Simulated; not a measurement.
Geometry relaxation, with input and output: Si (part 1 of 3)

- system: Si (slab, 12 atoms in the cell)
- method: DFT PBEsol, scalar-relativistic, plane waves, PAW, no spin polarisation

The structure derives from an entry of the Crystallography Open Database. The input holds or restrains some coordinates. Forces given for the steps count only the free coordinates. It belongs to a series of runs on one base structure; here: upper atoms moved at random (sigma 0.25 Å), then relaxed.

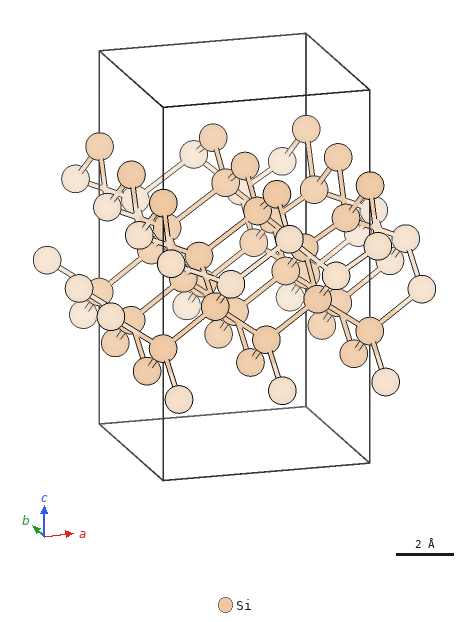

The input geometry (ball-and-stick view of the 1 × 2 repeat of the cell, with the vacuum cut short, seen slightly off an axis; neighbours outside the cell are drawn fainter). An atom can appear more than once, as a periodic image. Near neighbours in the periodic cell (some may lie outside the picture): Si has 2 Si at 2.19 to 2.60 Å; Si has 4 Si at 1.82 to 2.62 Å.

Input
```yaml
crystal:
  lattice:
    - [7.6834336566, 0.0, 0.0]
    - [0.0, 3.8417168283, 0.0]
    - [0.0, 0.0, 21.7912600517]
  atoms:
    - { symbol: Si, position: [0.5, 0.5, 0.3441746821] }
    - { symbol: Si, position: [0.0, 0.5, 0.3441746821] }
    - { symbol: Si, position: [0.5, 0.0, 0.4065048092] }
    - { symbol: Si, position: [0.0, 0.0, 0.4065048092] }
    - { symbol: Si, position: [0.7478787519, 0.0006124176, 0.4678978711] }
    - { symbol: Si, position: [0.2529448522, 0.005347608, 0.4698545122] }
    - { symbol: Si, position: [0.7618076593, 0.5118262235, 0.5305016905] }
    - { symbol: Si, position: [0.2545011621, 0.5214575386, 0.5307523999] }
    - { symbol: Si, position: [-0.0466741318, 0.4428976326, 0.5784086057] }
    - { symbol: Si, position: [0.5314780775, 0.4817175807, 0.6008191622] }
    - { symbol: Si, position: [-0.0060432026, -0.0482206792, 0.6554361423] }
    - { symbol: Si, position: [0.5459346242, -0.0331140738, 0.6533498018] }
basis:
  ecutwfc: 420
kpoints:
  mp_grid: { grid: [5, 9, 1] }
hamiltonian:
  xc: pbesol
scf:
  occupations: { method: gaussian, width: 0.05 }
output:
  forces: true
  eigenvalues: true
  write_density: true
  write_potential: true
  elf: true
  volumetric_format: npy
relax:
  adjacent_minimum: "off"
  f_tol: 0.02
  max_steps: 90
  constraints: [{ sites: [0, 1, 2, 3] }]
efield:
  axis: 3
  dipole_correction: true
  ramp_width: 0.04
```

Machine: 2 threads of Arm Neoverse V1, 24 GiB of memory available, shared host.

Launched with:
```bash
dft run input.yaml --threads 2 --pin off --max-ram 5120MiB --backend cpu --events-out ev --progress --plain --runs-dir out
```

The program's output
```
Engine: dft, aarch64-unknown-linux-gnu
Pseudopotentials: kind: paw
Pseudopotential: Si, paw, valence charge 4, recommended cutoff 420 eV (normal), Si.paw
Functional definition: PBEsol
  exchange = pbesol_x
  correlation = pbesol_c
Crystal: 12 atoms, lattice volume = 643.225 Å³
Basis set: ecut = 420 eV, 12605 PW (Γ), exchange–correlation on 108×54×300 points (8 copies of the dense FFT grid, shifted against one another)
Bands: 36, of which v1, the nominal top of the filled ones, is band 24 counted from 1 (23 counted from 0)
Symmetry: 1 space group operations
Space group: P1 (ITA 1), of the structure as read, at distance tolerance 8.6e-5 Å
k-points: 23 of 45 (time reversal used)
Non-local potential: Si, projectors of the file, l = 0: 2, l = 1: 2, l = 2: 2
PAW form: soft (Blöchl's): semilocal exchange-correlation on the pseudo side does not see the compensation charge
PAW frozen core: Si, regenerated for the run's functional, and the local potential with it (the file was generated under x = pbe(κ = 0.804, μ = 0.2195149727645171), c = pbe(β = 0.06672455060314922))
PAW one-centre angular grid: Si, 110 points (default); XC on 64 Gauss nodes
Initial density: superposition of atomic densities (neutral atoms: chi_scale 0, normalization atom), corrected by the library's trained network
Initial wavefunctions: pseudopotential atomic-orbital guess
Functional: x = pbesol(κ = 0.804, μ = 0.12345679012345678), c = pbesol(β = 0.046)
SCF iter   1: F=—  HF=-7446.562204 eV  |F-HF|=—  |Δ(HF+E_count)|=         —  Δρ=2.86e-3  dr2=1.77e-1  ethr=1.77e-3  p=0.033 e·Å  D=9.37e-3 V/Å  ΔV_dip=-0.20 eV  dr2_dipole=2.06e-2  V_vac-E_F(+/−)=5.22/5.43 eV  ⟨swp⟩=8.6  Hψ=5241  notcnv=0  defer=27
efield: sawtooth ramp at fractional position 0.9798 (placed from the atoms, in the widest stretch of the axis that holds none; the zero of the levels goes with the place), width 0.0400; the density the first Hamiltonian is built on has a dipole p = 0.033 e·Å; the dipole correction subtracts the counter field D = 9.37e-3 V/Å, which shifts the + side's vacuum level by -0.20 eV against the − side's; the planar-averaged density in the ramp window peaks in size at 2.3e-5 e/Å³
preconditioner: auto → LDOS  [metal: Δε(μ)=0.014 eV  Ē_g=6.888 eV  σ=0.050 eV  W_gap=0.16  n_scr=54 (ndim 8)  ℏωp=10.1 eV  f_vac=0.503  D(μ)=10.73/eV (n_scr^D=54)  β→1.0]
SCF iter   2: F=—  HF=-7446.540740 eV  |F-HF|=—  |Δ(HF+E_count)|=   2.15e-2  Δρ=1.21e-3  dr2=4.96e-2  ethr=3.68e-4  p=0.029 e·Å  D=8.20e-3 V/Å  ΔV_dip=-0.18 eV  dr2_dipole=1.09e-2  V_vac-E_F(+/−)=5.23/5.41 eV  ⟨swp⟩=3.1  Hψ=1492  notcnv=0  defer=128
SCF iter   3: F=—  HF=-7446.539241 eV  |F-HF|=—  |Δ(HF+E_count)|=   1.50e-3  Δρ=7.67e-4  dr2=1.39e-2  ethr=1.03e-4  p=0.024 e·Å  D=6.71e-3 V/Å  ΔV_dip=-0.15 eV  dr2_dipole=5.36e-7  V_vac-E_F(+/−)=5.24/5.39 eV  ⟨swp⟩=2.8  Hψ=1275  notcnv=0  defer=130
SCF iter   4: F=—  HF=-7446.537265 eV  |F-HF|=—  |Δ(HF+E_count)|=   1.98e-3  Δρ=2.63e-4  dr2=2.06e-3  ethr=2.89e-5  p=0.023 e·Å  D=6.46e-3 V/Å  ΔV_dip=-0.14 eV  dr2_dipole=4.58e-5  V_vac-E_F(+/−)=5.24/5.38 eV  ⟨swp⟩=2.8  Hψ=1324  notcnv=0  defer=130
SCF iter   5: F=—  HF=-7446.536991 eV  |F-HF|=—  |Δ(HF+E_count)|=   2.74e-4  Δρ=9.92e-5  dr2=2.71e-4  ethr=4.29e-6  p=0.022 e·Å  D=6.12e-3 V/Å  ΔV_dip=-0.13 eV  dr2_dipole=6.36e-6  V_vac-E_F(+/−)=5.24/5.37 eV  ⟨swp⟩=2.1  Hψ=1296  notcnv=0  defer=130
SCF iter   6: F=—  HF=-7446.536970 eV  |F-HF|=—  |Δ(HF+E_count)|=   2.15e-5  Δρ=3.78e-5  dr2=3.84e-5  ethr=5.65e-7  p=0.021 e·Å  D=6.00e-3 V/Å  ΔV_dip=-0.13 eV  dr2_dipole=4.34e-6  V_vac-E_F(+/−)=5.24/5.37 eV  ⟨swp⟩=2.8  Hψ=1313  notcnv=0  defer=130
iter 7 did not close the SCF: its close was put off until two iterations running show no level that it waits for move by more than its bar (scf_convergence_deferred on its scf_iter line)
SCF iter   7: F=-7446.536966 eV  HF=-7446.536968 eV  |F-HF|=2.17e-6  |Δ(HF+E_count)|=   1.53e-6  Δρ=1.05e-5  dr2=2.92e-6  ethr=2.08e-8  p=0.021 e·Å  D=5.96e-3 V/Å  ΔV_dip=-0.13 eV  dr2_dipole=5.49e-7  V_vac-E_F(+/−)=5.24/5.37 eV  ⟨swp⟩=24.2  Hψ=9890  notcnv=0
SCF iter   8: F=-7446.536969 eV  HF=-7446.536968 eV  |F-HF|=3.26e-8  |Δ(HF+E_count)|=   3.11e-7  Δρ=4.14e-6  dr2=2.89e-7  ethr=6.09e-9  p=0.021 e·Å  D=5.93e-3 V/Å  ΔV_dip=-0.13 eV  dr2_dipole=2.43e-8  V_vac-E_F(+/−)=5.24/5.37 eV  ⟨swp⟩=10.0  Hψ=6651  notcnv=0
SCF 1 converged in 8 iterations: F = -7446.536969 eV  dr2 = 2.89e-7
  greatest PAW one-centre occupation: 0.723 electrons in one spin orbital (limit 2), on the Si atom at site 10 (counted from 0), in its partial waves of l = 0
relax step   1: F+E_penalty+E_count = -7446.53696853 eV  Δ(F+E_penalty+E_count) = +0.000e0 eV  max|allowed force component| = 1.184e1 eV/Å  Δτ_max = 0.0000 Å  (8 SCF iters, dr2 threshold 1.00e-5 eV, accepted)
Initial density: handed on by an earlier stage of this run
Initial wavefunctions: those handed on with the density
iter 1 solved again at ethr=1.27e-3 eV; its pass at ethr=3.10e-3 eV (dr2=6.07e-1 eV) is discarded
SCF iter   1: F=—  HF=-7449.298526 eV  |F-HF|=—  |Δ(HF+E_count)|=         —  Δρ=6.63e-3  dr2=6.19e-1  ethr=1.27e-3  p=0.021 e·Å  D=5.93e-3 V/Å  ΔV_dip=-0.13 eV  dr2_dipole=1.18e-2  V_vac-E_F(+/−)=5.26/5.39 eV  ⟨swp⟩=1.3  Hψ=3409  notcnv=0  defer=139
efield: sawtooth ramp at fractional position 0.9798 (handed on by an earlier solve), width 0.0400; the density the first Hamiltonian is built on has a dipole p = 0.021 e·Å; the dipole correction subtracts the counter field D = 5.93e-3 V/Å, which shifts the + side's vacuum level by -0.13 eV against the − side's; the planar-averaged density in the ramp window peaks in size at 1.1e-7 e/Å³
preconditioner: auto → LDOS  [metal: Δε(μ)=0.051 eV  Ē_g=6.926 eV  σ=0.050 eV  W_gap=0.45  n_scr=54 (ndim 8)  ℏωp=10.1 eV  f_vac=0.504  D(μ)=9.64/eV (n_scr^D=32)  β→1.0]
SCF iter   2: F=—  HF=-7449.212565 eV  |F-HF|=—  |Δ(HF+E_count)|=   8.60e-2  Δρ=4.21e-3  dr2=2.82e-1  ethr=1.27e-3  p=0.021 e·Å  D=5.86e-3 V/Å  ΔV_dip=-0.13 eV  dr2_dipole=3.25e-6  V_vac-E_F(+/−)=5.24/5.37 eV  ⟨swp⟩=3.2  Hψ=1490  notcnv=0  defer=140
SCF iter   3: F=—  HF=-7449.145194 eV  |F-HF|=—  |Δ(HF+E_count)|=   6.74e-2  Δρ=1.05e-3  dr2=3.09e-2  ethr=5.87e-4  p=0.021 e·Å  D=5.93e-3 V/Å  ΔV_dip=-0.13 eV  dr2_dipole=2.84e-3  V_vac-E_F(+/−)=5.25/5.38 eV  ⟨swp⟩=3.0  Hψ=1488  notcnv=0  defer=139
SCF iter   4: F=—  HF=-7449.141658 eV  |F-HF|=—  |Δ(HF+E_count)|=   3.54e-3  Δρ=4.27e-4  dr2=5.83e-3  ethr=6.43e-5  p=0.020 e·Å  D=5.64e-3 V/Å  ΔV_dip=-0.12 eV  dr2_dipole=7.00e-4  V_vac-E_F(+/−)=5.25/5.37 eV  ⟨swp⟩=2.7  Hψ=1294  notcnv=0  defer=139
SCF iter   5: F=—  HF=-7449.141096 eV  |F-HF|=—  |Δ(HF+E_count)|=   5.62e-4  Δρ=1.67e-4  dr2=9.52e-4  ethr=1.21e-5  p=0.020 e·Å  D=5.52e-3 V/Å  ΔV_dip=-0.12 eV  dr2_dipole=2.27e-4  V_vac-E_F(+/−)=5.25/5.37 eV  ⟨swp⟩=2.2  Hψ=1196  notcnv=0  defer=139
SCF iter   6: F=-7449.140975 eV  HF=-7449.141033 eV  |F-HF|=5.81e-5  |Δ(HF+E_count)|=   6.29e-5  Δρ=5.75e-5  dr2=6.90e-5  ethr=2.08e-7  p=0.019 e·Å  D=5.40e-3 V/Å  ΔV_dip=-0.12 eV  dr2_dipole=1.34e-5  V_vac-E_F(+/−)=5.25/5.37 eV  ⟨swp⟩=23.9  Hψ=10301  notcnv=0
SCF 2 converged in 6 iterations: F = -7449.140975 eV  dr2 = 6.90e-5
  greatest PAW one-centre occupation: 0.710 electrons in one spin orbital (limit 2), on the Si atom at site 10 (counted from 0), in its partial waves of l = 0
relax step   2: F+E_penalty+E_count = -7449.14097499 eV  Δ(F+E_penalty+E_count) = -2.604e0 eV  max|allowed force component| = 3.453e0 eV/Å  Δτ_max = 0.1946 Å  (6 SCF iters, dr2 threshold 1.00e-4 eV, accepted)
[... from here on the SCF iterations and repeated set-up lines of each step are left out, up to the last step ...]
SCF 3 converged in 6 iterations: F = -7450.166214 eV  dr2 = 5.13e-5
relax step   3: F+E_penalty+E_count = -7450.16621387 eV  Δ(F+E_penalty+E_count) = -1.025e0 eV  max|allowed force component| = 1.297e0 eV/Å  Δτ_max = 0.1950 Å  (6 SCF iters, dr2 threshold 1.00e-4 eV, accepted)
SCF 4 converged in 6 iterations: F = -7450.736947 eV  dr2 = 2.12e-5
relax step   4: F+E_penalty+E_count = -7450.73694698 eV  Δ(F+E_penalty+E_count) = -5.707e-1 eV  max|allowed force component| = 1.105e0 eV/Å  Δτ_max = 0.1955 Å  (6 SCF iters, dr2 threshold 1.00e-4 eV, accepted)
SCF 5 converged in 6 iterations: F = -7450.993561 eV  dr2 = 1.91e-5
relax step   5: F+E_penalty+E_count = -7450.99356093 eV  Δ(F+E_penalty+E_count) = -2.566e-1 eV  max|allowed force component| = 7.133e-1 eV/Å  Δτ_max = 0.2000 Å  (6 SCF iters, dr2 threshold 1.00e-4 eV, accepted)
SCF 6 converged in 7 iterations: F = -7451.089158 eV  dr2 = 1.01e-5
relax step   6: F+E_penalty+E_count = -7451.08915811 eV  Δ(F+E_penalty+E_count) = -9.560e-2 eV  max|allowed force component| = 4.207e-1 eV/Å  Δτ_max = 0.1944 Å  (7 SCF iters, dr2 threshold 1.00e-4 eV, accepted)
SCF 7 converged in 7 iterations: F = -7451.162431 eV  dr2 = 7.97e-6
relax step   7: F+E_penalty+E_count = -7451.16243123 eV  Δ(F+E_penalty+E_count) = -7.327e-2 eV  max|allowed force component| = 3.732e-1 eV/Å  Δτ_max = 0.1922 Å  (7 SCF iters, dr2 threshold 6.16e-5 eV, accepted)
SCF 8 converged in 6 iterations: F = -7451.190344 eV  dr2 = 1.54e-5
relax step   8: F+E_penalty+E_count = -7451.19034365 eV  Δ(F+E_penalty+E_count) = -2.791e-2 eV  max|allowed force component| = 2.494e-1 eV/Å  Δτ_max = 0.1959 Å  (6 SCF iters, dr2 threshold 4.84e-5 eV, accepted)
SCF 9 converged in 6 iterations: F = -7451.175410 eV  dr2 = 5.18e-6
relax step   9: F+E_penalty+E_count = -7451.17540983 eV  Δ(F+E_penalty+E_count) = +1.493e-2 eV  max|allowed force component| = 3.489e-1 eV/Å  Δτ_max = 0.1601 Å  (6 SCF iters, dr2 threshold 2.78e-5 eV, rejected (line search))
SCF 10 converged in 8 iterations: F = -7451.207097 eV  dr2 = 2.90e-8
relax step  10: F+E_penalty+E_count = -7451.20709736 eV  Δ(F+E_penalty+E_count) = -1.675e-2 eV  max|allowed force component| = 3.644e-2 eV/Å  Δτ_max = 0.0773 Å  (8 SCF iters, accepted)
SCF 11 converged in 7 iterations: F = -7451.207897 eV  dr2 = 7.06e-8
relax step  11: F+E_penalty+E_count = -7451.20789651 eV  Δ(F+E_penalty+E_count) = -7.991e-4 eV  max|allowed force component| = 5.177e-2 eV/Å  Δτ_max = 0.0451 Å  (7 SCF iters, accepted)
SCF 12 converged in 6 iterations: F = -7451.208511 eV  dr2 = 8.74e-8
relax step  12: F+E_penalty+E_count = -7451.20851148 eV  Δ(F+E_penalty+E_count) = -6.150e-4 eV  max|allowed force component| = 2.428e-2 eV/Å  Δτ_max = 0.0269 Å  (6 SCF iters, accepted)
SCF 13 converged in 6 iterations: F = -7451.208848 eV  dr2 = 2.30e-8
relax step  13: F+E_penalty+E_count = -7451.20884770 eV  Δ(F+E_penalty+E_count) = -3.362e-4 eV  max|allowed force component| = 8.585e-3 eV/Å  Δτ_max = 0.0190 Å  (6 SCF iters, accepted)
SCF iter   1: F=—  HF=-7451.209487 eV  |F-HF|=—  |Δ(HF+E_count)|=         —  Δρ=7.38e-4  dr2=2.32e-3  ethr=4.86e-5  p=0.095 e·Å  D=2.67e-2 V/Å  ΔV_dip=-0.58 eV  dr2_dipole=6.10e-7  V_vac-E_F(+/−)=4.88/5.47 eV  ⟨swp⟩=3.0  Hψ=2034  notcnv=0  defer=122
efield: sawtooth ramp at fractional position 0.9798 (handed on by an earlier solve), width 0.0400; the density the first Hamiltonian is built on has a dipole p = 0.095 e·Å; the dipole correction subtracts the counter field D = 2.67e-2 V/Å, which shifts the + side's vacuum level by -0.58 eV against the − side's; the planar-averaged density in the ramp window peaks in size at 1.2e-7 e/Å³
preconditioner: auto → LDOS  [insulator: Δε(μ)=0.055 eV  Ē_g=7.122 eV  σ=0.050 eV  W_gap=0.55  n_scr=54 (ndim 8)  ℏωp=10.1 eV  f_vac=0.520  D(μ)=6.53/eV (n_scr^D=22)  ε∞_Penn≈3.0  β→1.0]
SCF iter   2: F=—  HF=-7451.209057 eV  |F-HF|=—  |Δ(HF+E_count)|=   4.30e-4  Δρ=1.10e-4  dr2=1.17e-4  ethr=4.83e-6  p=0.095 e·Å  D=2.67e-2 V/Å  ΔV_dip=-0.58 eV  dr2_dipole=1.37e-6  V_vac-E_F(+/−)=4.88/5.47 eV  ⟨swp⟩=2.2  Hψ=1549  notcnv=0  defer=122
SCF iter   3: F=—  HF=-7451.209037 eV  |F-HF|=—  |Δ(HF+E_count)|=   2.00e-5  Δρ=3.98e-5  dr2=2.21e-5  ethr=2.44e-7  p=0.095 e·Å  D=2.67e-2 V/Å  ΔV_dip=-0.58 eV  dr2_dipole=1.21e-8  V_vac-E_F(+/−)=4.88/5.47 eV  ⟨swp⟩=2.0  Hψ=1259  notcnv=0  defer=122
SCF iter   4: F=—  HF=-7451.208978 eV  |F-HF|=—  |Δ(HF+E_count)|=   5.88e-5  Δρ=5.24e-6  dr2=3.58e-7  ethr=4.59e-8  p=0.095 e·Å  D=2.67e-2 V/Å  ΔV_dip=-0.58 eV  dr2_dipole=6.52e-8  V_vac-E_F(+/−)=4.88/5.47 eV  ⟨swp⟩=2.1  Hψ=1247  notcnv=0  defer=122
SCF iter   5: F=-7451.208978 eV  HF=-7451.208978 eV  |F-HF|=6.20e-9  |Δ(HF+E_count)|=   3.73e-8  Δρ=1.79e-6  dr2=6.12e-8  ethr=2.08e-10  p=0.095 e·Å  D=2.67e-2 V/Å  ΔV_dip=-0.58 eV  dr2_dipole=9.27e-9  V_vac-E_F(+/−)=4.88/5.47 eV  ⟨swp⟩=19.7  Hψ=8175  notcnv=0
SCF 14 converged in 5 iterations: F = -7451.208978 eV  dr2 = 6.12e-8
relax step  14: F+E_penalty+E_count = -7451.20897807 eV  Δ(F+E_penalty+E_count) = -1.304e-4 eV  max|allowed force component| = 6.047e-3 eV/Å  Δτ_max = 0.0230 Å  (5 SCF iters, accepted)
```

Timing: the PBEsol relaxation behind this (12 atoms in its input) took 8.9 min of wall time on 2 threads of Arm Neoverse V1. The machine was shared, and the program was a development build.
